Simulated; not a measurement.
# C₅H₄N₂: trial inputs and their diagnosis

3 inputs were typed for C₅H₄N₂. Each is run as it stands; the log then has to tell whether the result can be used.

Computed with an electronic-structure code, Gaussian basis. Level: the settings change from run to run.

## 1. The molecule

An earlier PBE0-D4 in a triple-zeta def2 set relaxation fixed the geometry.

SMILES `N#Cc1ccc[nH]1`, 11 atoms, charge 0, spin multiplicity 1.

Atoms are counted from 1 here; the program's logs count them from 0.

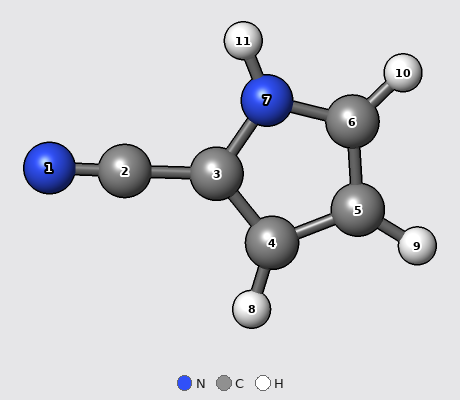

The geometry (nitrogen blue, carbon grey, hydrogen white); atoms are numbered from 1 in the order of the file.

## 2. Attempt 1

Input file in.yaml:

```yaml
crystal:
  periodic: [false, false, false]
  atoms:
    - {symbol: N, position_ang: [1.463584, -3.180242, 0.342513]}
    - {symbol: C, position_ang: [0.609048, -1.889008, 0.357211]}
    - {symbol: C, position_ang: [0.152976, -0.580785, 0.313414]}
    - {symbol: C, position_ang: [-0.731046, -0.328070, 0.658018]}
    - {symbol: C, position_ang: [-0.964647, 1.136856, 0.327775]}
    - {symbol: C, position_ang: [-0.177229, 1.348602, -0.598760]}
    - {symbol: N, position_ang: [0.756835, 0.134192, -0.605599]}
    - {symbol: H, position_ang: [-1.467199, -0.739832, 1.306836]}
    - {symbol: H, position_ang: [-1.695070, 1.820408, 0.340277]}
    - {symbol: H, position_ang: [0.228287, 2.179081, -1.193453]}
    - {symbol: H, position_ang: [1.628728, 0.065970, -1.088295]}
basis:
  gaussian: {orbitals: def2-mTZVPP}
hamiltonian: {xc: {name: PBE0-DH}}
accuracy: high
scf: {lower_state_search: full}
relax: {f_tol: 0.001, max_steps: 3}
output: {forces: true}
```

Launch:

```
dft run in.yaml --threads 4 --pin off --events-out ev --progress --plain --max-ram 10444MiB
```

The log of the run:

```text
Functional definition: PBE0-DH
  name "PBE0-DH"
  cite "Brémond & Adamo, J. Chem. Phys. 135, 024106 (2011) doi:10.1063/1.3604569"
  cite "Perdew, Burke & Ernzerhof, Phys. Rev. Lett. 77, 3865 (1996) doi:10.1103/PhysRevLett.77.3865"
  parameter a = 1/2
  parameter c = 1/8
  exchange = (1 - a)*pbe_x + a*exact_x
  correlation = (1 - c)*pbe_c + c*(mp2_os + mp2_ss)
3644 factors; integrals over basis functions are off by at most 2.0e-9 eV
mean field evaluation 1: about -8192.1504 eV, gradient 6.7e1 eV
mean field evaluation 2: about -8192.6039 eV, gradient 6.6e1 eV
mean field evaluation 4: about -8201.3591 eV, gradient 1.1e1 eV
mean field evaluation 8: about -8201.6248 eV, gradient 4.0e-1 eV
mean field evaluation 16: about -8201.6454 eV, gradient 4.6e-3 eV
mean field evaluation 32: about -8201.6454 eV, gradient 2.1e-7 eV
mean field -8201.64535962 eV, -301.4049076913 hartree, gradient 7.5e-8 eV, S^2 0.000000; 0 other end points of the search recorded, 0 dependent functions left out; unrestricted orbitals would lower it
7 core orbitals not correlated: weight in the atoms' cores, before any rotation towards them, 1.000 or more for the frozen orbitals, at most 0.000 for the correlated occupied ones
reference -8201.64536131 eV, -301.4049077533 hartree; 17, 17 occupied and 139, 139 virtual orbitals, 3644 factors
second order -39.63888517 eV of doubles, -0.00000000 eV of singles
the calculation of the forces begins
relax step   1: F+E_penalty+E_count = -8206.60022027 eV  Δ(F+E_penalty+E_count) = +0.000e0 eV  max|allowed force component| = 5.551e1 eV/Å  Δτ_max = 0.0000 Å  (52 SCF iters, accepted)
these checks for a lower state are left out or cut short: starts, cluster_reference, orbital_swaps, neighbouring_geometries, increment
3663 factors; integrals over basis functions are off by at most 3.6e-9 eV
mean field -8216.18459421 eV, -301.9392147071 hartree, gradient 1.3e-8 eV, S^2 0.000000; 0 other end points of the search recorded, 0 dependent functions left out
7 core orbitals not correlated: weight in the atoms' cores, before any rotation towards them, 1.000 or more for the frozen orbitals, at most 0.000 for the correlated occupied ones
reference -8216.18459591 eV, -301.9392147699 hartree; 17, 17 occupied and 139, 139 virtual orbitals, 3663 factors
second order -35.61337188 eV of doubles, -0.00000000 eV of singles
the calculation of the forces begins
relax step   2: F+E_penalty+E_count = -8220.63626569 eV  Δ(F+E_penalty+E_count) = -1.404e1 eV  max|allowed force component| = 4.815e0 eV/Å  Δτ_max = 0.1981 Å  (72 SCF iters, accepted)
these checks for a lower state are left out or cut short: starts, cluster_reference, orbital_swaps, neighbouring_geometries, increment
3689 factors; integrals over basis functions are off by at most 3.0e-9 eV
mean field -8216.38202297 eV, -301.9464700805 hartree, gradient 1.4e-8 eV, S^2 0.000000; 0 other end points of the search recorded, 0 dependent functions left out
7 core orbitals not correlated: weight in the atoms' cores, before any rotation towards them, 1.000 or more for the frozen orbitals, at most 0.000 for the correlated occupied ones
reference -8216.38202468 eV, -301.9464701432 hartree; 17, 17 occupied and 139, 139 virtual orbitals, 3689 factors
second order -34.63324786 eV of doubles, -0.00000000 eV of singles
the calculation of the forces begins
mean field evaluation 64: about -8216.3820 eV, gradient 1.4e-8 eV
relax step   3: F+E_penalty+E_count = -8220.71117895 eV  Δ(F+E_penalty+E_count) = -7.491e-2 eV  max|allowed force component| = 7.538e0 eV/Å  Δτ_max = 0.1871 Å  (71 SCF iters, accepted)
Error: geometry relaxation did not converge after 3 steps: max|allowed force component| = 7.54e0 eV/Å (threshold 1.0e-3). Raise `relax.max_steps` over both its present limit and 3, loosen `relax.f_tol`, or start from a geometry closer to equilibrium. Where this run's directory can be resumed (`checkpoint.write`), a resume goes on for up to `relax.max_steps` more
```

It took 85 s on 4 threads of Arm Neoverse V1, shared host; peak memory 0.99 GiB.

What is wrong: It stopped unconverged. The relaxation is allowed too few steps for its threshold. The start was also shaken off the relaxed geometry, so there is far to go. Fix: raise relax.max_steps.

## 3. Attempt 2

Input file in.yaml:

```yaml
crystal:
  periodic: [false, false, false]
  atoms:
    - {symbol: N, position_ang: [1.335108, -3.046194, 0.509580]}
    - {symbol: C, position_ang: [0.846780, -2.011566, 0.361196]}
    - {symbol: C, position_ang: [0.259977, -0.745396, 0.172262]}
    - {symbol: C, position_ang: [-0.894792, -0.204538, 0.700663]}
    - {symbol: C, position_ang: [-1.017258, 1.097249, 0.182372]}
    - {symbol: C, position_ang: [0.061172, 1.314876, -0.644386]}
    - {symbol: N, position_ang: [0.826335, 0.198256, -0.644575]}
    - {symbol: H, position_ang: [-1.560989, -0.708569, 1.382020]}
    - {symbol: H, position_ang: [-1.806054, 1.802669, 0.388177]}
    - {symbol: H, position_ang: [0.335662, 2.178783, -1.227874]}
    - {symbol: H, position_ang: [1.679359, 0.067529, -1.158834]}
basis:
  gaussian: {orbitals: aug-pcseg-2, fitting: {mean_field: cc-pVTZ-jkfit}}
total_charge: -1
magnetization: {spin_polarized: true, initial_magnetization: 1}
hamiltonian: {xc: {name: wB97M-V}, dispersion: rvv10}
accuracy: high
scf: {lower_state_search: full}
output: {forces: true}
```

Launched as before.

The log of the run:

```text
Error: invalid value for `hamiltonian.dispersion`: this functional's text states its nonlocal part
```

Wall time 0.05 s (4 threads of Arm Neoverse V1, shared host).

**Diagnosis.** Refused before any calculation. The dispersion term doesn't go with the functional. It also asks for charge -1 and multiplicity 2, another species or state than the molecule above. Cure: leave the dispersion key out, since this functional holds its own nonlocal correlation, and set charge and spin to those of the species named.

## 4. Attempt 3

Input file in.yaml:

```yaml
crystal:
  periodic: [false, false, false]
  atoms:
    - {symbol: N, position_ang: [1.335108, -3.046194, 0.509580]}
    - {symbol: C, position_ang: [0.846780, -2.011566, 0.361196]}
    - {symbol: C, position_ang: [0.259977, -0.745396, 0.172262]}
    - {symbol: C, position_ang: [-0.894792, -0.204538, 0.700663]}
    - {symbol: C, position_ang: [-1.017258, 1.097249, 0.182372]}
    - {symbol: C, position_ang: [0.061172, 1.314876, -0.644386]}
    - {symbol: N, position_ang: [0.826335, 0.198256, -0.644575]}
    - {symbol: H, position_ang: [-1.560989, -0.708569, 1.382020]}
    - {symbol: H, position_ang: [-1.806054, 1.802669, 0.388177]}
    - {symbol: H, position_ang: [0.335662, 2.178783, -1.227874]}
    - {symbol: H, position_ang: [1.679359, 0.067529, -1.158834]}
basis:
  gaussian: {orbitals: def2-SVP}
magnetization: {spin_polarized: true, initial_magnetization: 3}
hamiltonian: {xc: {name: BHLYP}, dispersion: d3bjatm}
scf: {lower_state_search: light}
output: {forces: true}
```

Same command.

The log of the run:

```text
Error: a molecule whose nuclei and cores have a total charge of 48 cannot have a net charge of 0 together with 3 unpaired electrons
```

Run time: 0.05 s. Hardware: 4 threads of Arm Neoverse V1, shared host.

What is wrong: The program refused the input. The number of unpaired electrons doesn't fit the electron count. Cure: make charge and initial_magnetization agree: an even electron count takes an even number of unpaired electrons.

## 5. Summary

| attempt | level | ended | cause | time |
| --- | --- | --- | --- | --- |
| 1 | PBE0-DH/def2-mTZVPP | not converged | the relaxation is allowed too few steps for its threshold | 85 s |
| 2 | wB97M-V/aug-pcseg-2 | refused | the dispersion term doesn't go with the functional | 0.05 s |
| 3 | BHLYP/def2-SVP | refused | the number of unpaired electrons doesn't fit the electron count | 0.05 s |

In words: 1 not converged, 2 refused. A refusal costs next to no computing time.
